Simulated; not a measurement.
# Bands by layer and vacuum level of monolayer Bi2Te3, strain -4 %

Wanted: the bands by layer, the work function or ionisation potential, and valence spectra of monolayer Bi2Te3, strain -4 %. Spin–orbit coupling is left out of the bands unless a step names it.

Method: DFT, PBEsol, plane-wave PAW, scalar-relativistic; PAW set soft_1.

**1. The starting structure**

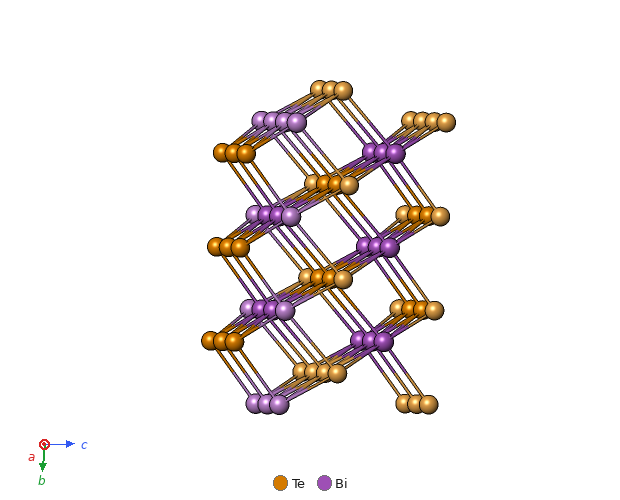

Start, viewed from the side, with the c axis across the page; tellurium orange, bismuth purple. 2×2×1 cells are drawn. Some periodic images of atoms are drawn too.

The cell holds 5 atoms: 3 Te and 2 Bi. Cell: a = 4.211 Å, b = 4.211 Å, c = 22.553 Å, α = 90.0°, β = 90.0°, γ = 120.0°. It derives from Bi2Te3. How the cell was made: sheets cut from a layered crystal; 1 sheet; biaxial strain (%): -4. Regions: L1, 1 atom (1 Te); L2, 1 atom (1 Bi); L3, 1 atom (1 Te); rest, 2 atoms (1 Bi and 1 Te). Vacuum lies along c.

**2. Relaxing the atoms**

The cut or typed positions aren't at rest, and spectra shift with geometry, so the relaxation comes first. A dispersion term is on.

The input, input.yaml:

```yaml
crystal:
  lattice:
    - [4.21056, 0.0, 0.0]
    - [-2.10528, 3.6464519242, 0.0]
    - [0.0, 0.0, 22.5530903334]
  atoms:
    - { symbol: Te, position: [0.333333333, 0.666666667, 0.667451339] }
    - { symbol: Bi, position: [0.0, 0.0, 0.590148769] }
    - { symbol: Te, position: [0.666666667, 0.333333333, 0.5] }
    - { symbol: Bi, position: [0.333333333, 0.666666667, 0.409851231] }
    - { symbol: Te, position: [0.0, 0.0, 0.332548661] }
kpoints:
  mp_grid: { grid: [6, 6, 1] }
scf:
  occupations: { method: fermi_dirac, width: 0.02 }
  n_extra_bands: 8
hamiltonian:
  xc: pbesol
  pseudopotentials: { kind: paw, paw: { folder: soft_1 }, xc_functional: pbe }
  dispersion: d3bj
output:
  forces: true
  write_potential: true
  volumetric_format: []
relax:
  f_tol: 0.03
  max_steps: 45
```

The run is started by

```
$ dft run input.yaml --threads 4 --pin off --max-ram 11264MiB --backend cpu --events-out ev --progress --plain --runs-dir out
```

Numbers of over 12 decimals in the logs are rounded to 6 here.

What it wrote:

```text
scf.n_extra_bands = 8 over 39 filled bands (N_el = 78.0): the run solves 47 bands
Engine: dft, aarch64-unknown-linux-gnu
Pseudopotentials: kind: paw
Pseudopotential: Te, paw, valence charge 16, recommended cutoff 420 eV (normal), soft_1/Te.paw
Pseudopotential: Bi, paw, valence charge 15, recommended cutoff 420 eV (normal), soft_1/Bi.paw
Functional definition: PBEsol
  exchange = pbesol_x
  correlation = pbesol_c
Crystal: 5 atoms, lattice volume = 346.271 Å³
Basis set: ecut = 420 eV, 6705 PW (Γ), exchange–correlation on 60×60×320 points (8 copies of the dense FFT grid, shifted against one another)
Bands: 47, of which v1, the nominal top of the filled ones, is band 39 counted from 1 (38 counted from 0)
Symmetry: 12 space group operations
Space group: P-3m1 (ITA 164), of the structure as read, at distance tolerance 7.0e-5 Å
k-points: 7 of 36
Non-local potential: Te, projectors of the file, l = 0: 2, l = 1: 2, l = 2: 2, l = 3: 1
Non-local potential: Bi, projectors of the file, l = 0: 2, l = 1: 2, l = 2: 2, l = 3: 1
PAW form: soft (Blöchl's): semilocal exchange-correlation on the pseudo side does not see the compensation charge
PAW frozen core: Te, regenerated for the run's functional, and the local potential with it (the file was generated under x = pbe(κ = 0.804, μ = 0.219515), c = pbe(β = 0.066725))
PAW frozen core: Bi, regenerated for the run's functional, and the local potential with it (the file was generated under x = pbe(κ = 0.804, μ = 0.219515), c = pbe(β = 0.066725))
PAW one-centre angular grid: Te, 590 points (default); XC on 64 Gauss nodes
PAW one-centre angular grid: Bi, 590 points (default); XC on 64 Gauss nodes
Initial density: superposition of atomic densities (neutral atoms: chi_scale 0, normalization atom)
Initial wavefunctions: pseudopotential atomic-orbital guess
Functional: x = pbesol(κ = 0.804, μ = 0.123457), c = pbesol(β = 0.046)
iter 1 solved again at ethr=1.53e-3 eV; its pass at ethr=3.10e-3 eV (dr2=1.19e0 eV) is discarded
SCF iter   1: F=—  HF=-45196.634122 eV  |F-HF|=—  |Δ(HF+E_count)|=         —  Δρ=1.26e-2  dr2=1.15e0  ethr=1.53e-3  ⟨swp⟩=1.1  Hψ=2079  notcnv=0
preconditioner: auto → Resta (q_TF=auto, 2.128 Å⁻¹)  ε∞=2.5  [insulator: Δε(μ)=1.413 eV  Ē_g=8.677 eV  σ=0.020 eV  W_gap=1.00  n_scr=68 (ndim 8)  ℏωp=10.6 eV  f_vac=0.512  D(μ)=0.00/eV (n_scr^D=0)  ε∞_Penn≈2.5  vacuum switching on, ρ_ref=5.5e-3 e/Å³]
SCF iter   2: F=—  HF=-45196.408073 eV  |F-HF|=—  |Δ(HF+E_count)|=   2.26e-1  Δρ=5.76e-3  dr2=4.19e-1  ethr=1.48e-3  ⟨swp⟩=3.1  Hψ=490  notcnv=0
SCF iter   3: F=—  HF=-45196.402878 eV  |F-HF|=—  |Δ(HF+E_count)|=   5.20e-3  Δρ=4.23e-3  dr2=4.37e-1  ethr=5.38e-4  ⟨swp⟩=3.6  Hψ=540  notcnv=0  defer=8
SCF iter   4: F=—  HF=-45196.357855 eV  |F-HF|=—  |Δ(HF+E_count)|=   4.50e-2  Δρ=1.54e-3  dr2=7.56e-3  ethr=5.38e-4  ⟨swp⟩=3.0  Hψ=442  notcnv=0  defer=12
SCF iter   5: F=—  HF=-45196.358035 eV  |F-HF|=—  |Δ(HF+E_count)|=   1.80e-4  Δρ=3.28e-4  dr2=5.14e-4  ethr=9.70e-6  ⟨swp⟩=3.0  Hψ=591  notcnv=0  defer=13
SCF iter   6: F=—  HF=-45196.358117 eV  |F-HF|=—  |Δ(HF+E_count)|=   8.22e-5  Δρ=8.25e-5  dr2=3.37e-5  ethr=6.59e-7  ⟨swp⟩=2.7  Hψ=501  notcnv=0  defer=13
SCF iter   7: F=-45196.358142 eV  HF=-45196.358139 eV  |F-HF|=2.90e-6  |Δ(HF+E_count)|=   2.20e-5  Δρ=2.22e-5  dr2=2.69e-6  ethr=2.88e-8  ⟨swp⟩=12.0  Hψ=2929  notcnv=0
SCF 1 converged in 7 iterations: F = -45196.358142 eV  dr2 = 2.69e-6
  greatest PAW one-centre occupation: 0.998 electrons in one spin orbital (limit 2), on the Te atom at site 4 (counted from 0), in its partial waves of l = 2
relax step   1: F+E_penalty+E_count = -45196.35814196 eV  Δ(F+E_penalty+E_count) = +0.000e0 eV  max|allowed force component| = 2.127e-1 eV/Å  Δτ_max = 0.0000 Å  (7 SCF iters, dr2 threshold 2.25e-5 eV, accepted)
Initial density: handed on by an earlier stage of this run
Initial wavefunctions: those handed on with the density
iter 1 solved again at ethr=2.19e-5 eV; its pass at ethr=3.10e-3 eV (dr2=1.71e-2 eV) is discarded
SCF iter   1: F=—  HF=-45196.352164 eV  |F-HF|=—  |Δ(HF+E_count)|=         —  Δρ=1.99e-3  dr2=1.25e-2  ethr=2.19e-5  ⟨swp⟩=2.0  Hψ=1263  notcnv=0  defer=11
preconditioner: auto → Resta (q_TF=auto, 2.128 Å⁻¹)  ε∞=2.6  [insulator: Δε(μ)=1.393 eV  Ē_g=8.427 eV  σ=0.020 eV  W_gap=1.00  n_scr=68 (ndim 8)  ℏωp=10.6 eV  f_vac=0.507  D(μ)=0.00/eV (n_scr^D=0)  ε∞_Penn≈2.6  vacuum switching on, ρ_ref=5.2e-3 e/Å³]
SCF iter   2: F=—  HF=-45196.351138 eV  |F-HF|=—  |Δ(HF+E_count)|=   1.03e-3  Δρ=1.00e-3  dr2=6.42e-3  ethr=1.60e-5  ⟨swp⟩=2.7  Hψ=412  notcnv=0  defer=11
SCF iter   3: F=—  HF=-45196.351370 eV  |F-HF|=—  |Δ(HF+E_count)|=   2.31e-4  Δρ=7.46e-4  dr2=8.91e-3  ethr=8.23e-6  ⟨swp⟩=2.7  Hψ=423  notcnv=0  defer=11
SCF iter   4: F=—  HF=-45196.350619 eV  |F-HF|=—  |Δ(HF+E_count)|=   7.51e-4  Δρ=1.28e-4  dr2=6.62e-5  ethr=8.23e-6  ⟨swp⟩=2.0  Hψ=385  notcnv=0  defer=11
SCF iter   5: F=—  HF=-45196.350459 eV  |F-HF|=—  |Δ(HF+E_count)|=   1.60e-4  Δρ=4.06e-5  dr2=7.27e-6  ethr=8.48e-8  ⟨swp⟩=2.0  Hψ=446  notcnv=0  defer=11
SCF iter   6: F=-45196.350462 eV  HF=-45196.350462 eV  |F-HF|=1.35e-7  |Δ(HF+E_count)|=   2.91e-6  Δρ=7.15e-6  dr2=4.55e-7  ethr=3.63e-9  ⟨swp⟩=11.1  Hψ=2700  notcnv=0
SCF 2 converged in 6 iterations: F = -45196.350462 eV  dr2 = 4.55e-7
  Residual-converged pass: ⟨swp⟩=1.0  Hψ=357  notcnv=0  max |occ|·‖R‖ = 6.9e-9 eV (tolerance 1.0e-8 eV)  dr2=4.55e-7  dr2_onsite=1.70e-8  max |Δocc| = 1.5e-25
relax step   2: F+E_penalty+E_count = -45196.35046231 eV  Δ(F+E_penalty+E_count) = +7.680e-3 eV  max|allowed force component| = 2.823e-1 eV/Å  Δτ_max = 0.1162 Å  (6 SCF iters, dr2 threshold 2.83e-6 eV, rejected (line search))
SCF iter   1: F=—  HF=-45196.366826 eV  |F-HF|=—  |Δ(HF+E_count)|=         —  Δρ=1.16e-3  dr2=4.02e-3  ethr=5.34e-5  ⟨swp⟩=6.0  Hψ=1029  notcnv=0  defer=11
preconditioner: auto → Resta (q_TF=auto, 2.128 Å⁻¹)  ε∞=2.5  [insulator: Δε(μ)=1.300 eV  Ē_g=8.510 eV  σ=0.020 eV  W_gap=1.00  n_scr=68 (ndim 8)  ℏωp=10.6 eV  f_vac=0.513  D(μ)=0.00/eV (n_scr^D=0)  ε∞_Penn≈2.5  vacuum switching on, ρ_ref=5.3e-3 e/Å³]
SCF iter   2: F=—  HF=-45196.366387 eV  |F-HF|=—  |Δ(HF+E_count)|=   4.39e-4  Δρ=5.74e-4  dr2=1.69e-3  ethr=5.15e-6  ⟨swp⟩=2.0  Hψ=453  notcnv=0  defer=11
SCF iter   3: F=—  HF=-45196.366429 eV  |F-HF|=—  |Δ(HF+E_count)|=   4.17e-5  Δρ=4.02e-4  dr2=2.20e-3  ethr=2.16e-6  ⟨swp⟩=2.1  Hψ=427  notcnv=0  defer=11
SCF iter   4: F=—  HF=-45196.366242 eV  |F-HF|=—  |Δ(HF+E_count)|=   1.87e-4  Δρ=6.96e-5  dr2=2.16e-5  ethr=2.16e-6  ⟨swp⟩=1.7  Hψ=340  notcnv=0  defer=11
SCF iter   5: F=—  HF=-45196.366056 eV  |F-HF|=—  |Δ(HF+E_count)|=   1.86e-4  Δρ=2.21e-5  dr2=1.93e-6  ethr=2.76e-8  ⟨swp⟩=2.0  Hψ=470  notcnv=0  defer=11
SCF iter   6: F=-45196.366057 eV  HF=-45196.366057 eV  |F-HF|=4.84e-8  |Δ(HF+E_count)|=   9.60e-7  Δρ=2.99e-6  dr2=7.23e-8  ethr=1.28e-10  ⟨swp⟩=9.7  Hψ=2566  notcnv=0
SCF 3 converged in 6 iterations: F = -45196.366057 eV  dr2 = 7.23e-8
relax step   3: F+E_penalty+E_count = -45196.36605704 eV  Δ(F+E_penalty+E_count) = -7.915e-3 eV  max|allowed force component| = 8.947e-3 eV/Å  Δτ_max = 0.0494 Å  (6 SCF iters, accepted)
NSCF: frozen V_eff on 7 k-points
the band table was solved once a step of the walk had ended and its energy, with any forces and stress, was formed, with the checks that follow a solve (1750 applications of the Hamiltonian). They found nothing against the state; the energy, forces and stress were not computed again (output.eigenvalues in the input reference)
WARN: The output density's exchange-correlation potential varies sharply where the density is thin. Do not read a vacuum level from v_tot or v_xc, or from such a field of the output density. On a cell that repeats whose density bears no net charge and no dipole along the vacuum's axis use v_es (v_loc + v_h of the components); under efield.dipole_correction with no amplitude use v_es + v_field, which holds any externa [...]
SCF converged after 6 iterations
Free energy (F): -45196.366057 eV
Harris-Foulkes:  -45196.366057 eV  (|F-HF|=4.84e-8)
Internal energy: -45196.366057 eV  (E = F + TS)
E sigma→0 (E₀):  -45196.366057 eV
Fermi energy:    2.181679 eV
--- Per-component energies (eV) ---
  E_band       = -1554.238043
  E_kinetic    = 1025.950115
  E_local      = -51103.304052  (includes V_loc(G=0)·N_el)
  E_nonlocal   = 1027.334233
  E_hartree    = 24921.294902
  E_xc         = -667.840828
  E_vxc        = -570.321968  (∫ρ·V_xc dr)
  E_paw        = -34797.138171  (= ΣΔE_a)
  E_vpaw       = -1776.521780  (= ΣTr[D̂ρ^β])
  E_aug_tail   = 0.000664  (compensation charges beyond the density's cutoff)
  E_ewald      = 14397.801908
  E_disp       = -1.768850  (pairwise vdW)
  E_core_change = 1.304022  (= ΣΔE_core)
  E_smearing   = -0.000000  (= −TS)
  E_closure    = 0.000000  (closes the sum)
  Σ components = -45196.366057   (vs F -45196.366057, Δ=0.00e0)
--- Forces (eV/Å), atoms counted from 1 ---
  atom   1  Te     0.00000000    -0.00000000    -0.00894739
  atom   2  Bi     0.00000000     0.00000000     0.00466738
  atom   3  Te     0.00000000     0.00000000     0.00000000
  atom   4  Bi     0.00000000    -0.00000000    -0.00466738
  atom   5  Te     0.00000000     0.00000000     0.00894739
  max |Σ_I F_I| component: 1.39e-17 eV/Å
--- Band table (eV; the first three rows and the last of 7) ---
  k-point 0: bands = [... 35 lower, 0.8255, 1.2186, 1.3499, 1.3499, 2.8147, 3.2516, 3.2516, 4.2038, ... 4 higher]
  k-point 1: bands = [... 35 lower, 0.4194, 1.1767, 1.3490, 1.5126, 3.1488, 3.6050, 3.6762, 4.6217, ... 4 higher]
  k-point 2: bands = [... 35 lower, -0.2046, 0.3051, 1.0085, 1.1007, 3.0983, 3.7758, 3.8028, 4.9234, ... 4 higher]
  k-point 6: bands = [... 35 lower, -1.0543, 0.0927, 0.9077, 0.9077, 3.1809, 4.0552, 4.0552, 5.3342, ... 4 higher]
--- Relaxed structure (3 steps of the walk, 2 accepted, 0 SCFs on fresh bases) ---
  F+E_penalty+E_count = -45196.36605704 eV   max|allowed force component| = 8.947e-3 eV/Å
  atoms:
    - { symbol: Te, position: [0.333333, 0.666667, 0.669641] }
    - { symbol: Bi, position: [-4.197230187883921e-17, -1.7023419709540433e-17, 0.591003] }
    - { symbol: Te, position: [0.666667, 0.333333, 0.5] }
    - { symbol: Bi, position: [0.333333, 0.666667, 0.408997] }
    - { symbol: Te, position: [-4.4061910088881e-17, -1.7023419709540433e-17, 0.330359] }
```

The job ended after 5.5 s (4 threads of Arm Neoverse V2, shared host; peak memory 0.75 GiB; 19 s of CPU time).

The steps of the relaxation:

| step | energy less that of the first step (eV) | largest force component (eV/Å) |
| --- | --- | --- |
| 1 | 0.0000 | 0.2127 |
| 2 | 0.0077 | 0.2823 |
| 3 | -0.0079 | 0.0089 |

Relaxation step 2 was tried and not accepted.

The run keeps the 12 symmetry operations that it works with, so distortions that break them were not tested.

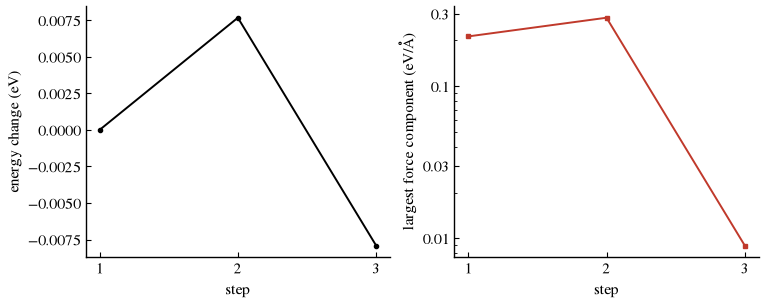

Energy and largest force along the relaxation.

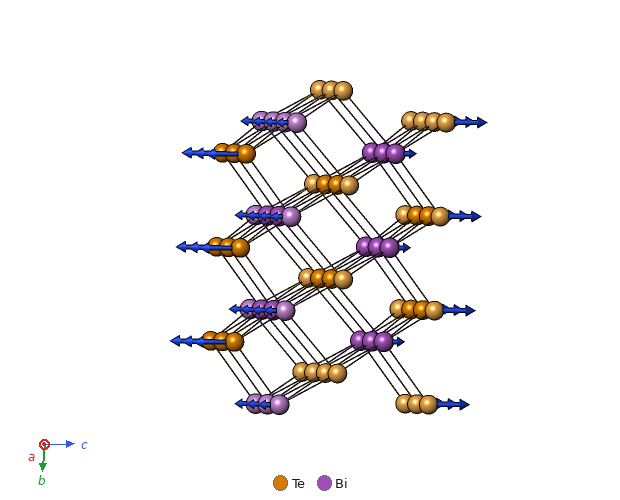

Displacements in the relaxation, exaggerated; the longest in the cell stands for 0.05 Å. 2×2×1 cells are drawn. Some periodic images of atoms are drawn too.

The atoms that moved most (Å):

| atom | dx | dy | dz | length |
| --- | --- | --- | --- | --- |
| Te1 | 0.000 | 0.000 | 0.049 | 0.049 |
| Te5 | 0.000 | 0.000 | -0.049 | 0.049 |
| Bi4 | 0.000 | 0.000 | -0.019 | 0.019 |
| Bi2 | 0.000 | 0.000 | 0.019 | 0.019 |

Final coordinates:

```xyz
5
Lattice="4.2106 0.0000 0.0000 -2.1053 3.6465 0.0000 0.0000 0.0000 22.5531" Properties=species:S:1:pos:R:3
Te    0.0000    2.4310   15.1025
Bi    0.0000    0.0000   13.3289
Te    2.1053    1.2155   11.2765
Bi    0.0000    2.4310    9.2242
Te    0.0000    0.0000    7.4506
```

This step gave:

```yaml
free_energy: -45196.3661 eV
fermi_energy: 2.182 eV
symmetry_operations: 12
gap_on_the_k_mesh: 1.302 eV
ionisation_potential_upper_face: 5.289 eV
upper_vacuum_level_less_the_lowest_empty_level_kohn_sham_affinity: 3.987 eV
ionisation_potential_lower_face: 5.289 eV
```

The relaxation ends 1.6 meV an atom lower, with a largest force component of 0.0089 eV/Å.

(Part 1 of 2 ends here.)

[Logs are printed without paths, hosts, clocks, repeated set-up lines and the standing remarks that a program may print on its own settings, such as how far it seeks lower states.]

[Hosts, paths, dates, database ids (printed as entryN), source tags and the programs' standing remarks are cut or masked in the printed files.]

[Maps of the electrostatic potential energy from the program leave out the sawtooth potential of an applied field or a dipole correction, so their vacuum need not be flat; work functions include it.]
